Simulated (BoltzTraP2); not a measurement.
# CuI: Seebeck coefficient across the gap

CuI (space group P4/nmm, No. 129), a = 3.957 Å and c = 6.181 Å. Bands from the unnamed code with LDA, interpolated and summed by BoltzTraP2 with a constant relaxation time.

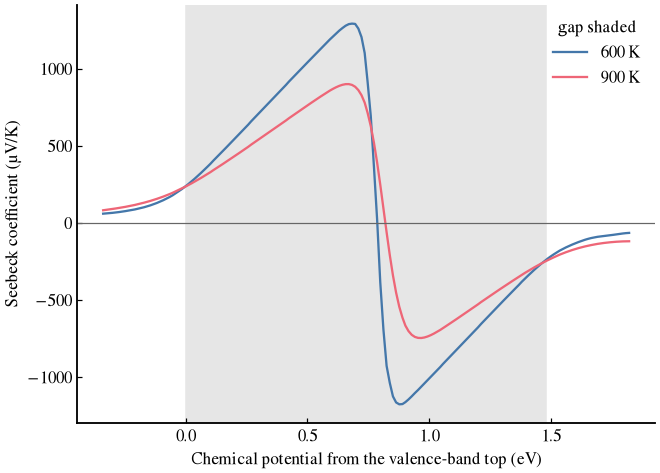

At 600 K S reaches 1291 µV/K on the hole side of the gap and −1178 µV/K on the electron side. It passes through zero at 0.79 eV, where the parts of holes and electrons cancel, close to the middle of the gap. The rule of Goldsmid and Sharp, E_g ≈ 2e|S|T at the largest |S|, gives 1.55 eV; the gap of these bands is 1.48 eV. LDA tends to make gaps too small, and the peaks with them. The bands have no spin–orbit coupling, which in a crystal with I shifts and splits the band edges somewhat. CuI normally takes another structure (F4̄3m).

Values given without a source come from calculations.

Wall times in the study that this comes from, which may hold more runs than are used here (LDA, CuI, 4 atoms), all on 2 threads of Arm Neoverse V2, shared host:

| program | run | k-mesh | cutoff | dense mesh | wall time |
| --- | --- | --- | --- | --- | --- |
| unnamed code | cell relaxation | 8×8×6 | 420 eV | – | 42 s |
| unnamed code | SCF, dense-mesh levels and bands, from a saved state | 8×8×6 | 420 eV | 14×14×10 | 30 s |
| BoltzTraP2 | BoltzTraP2 interpolation and integration | – | – | 14×14×10 | 5.4 s |
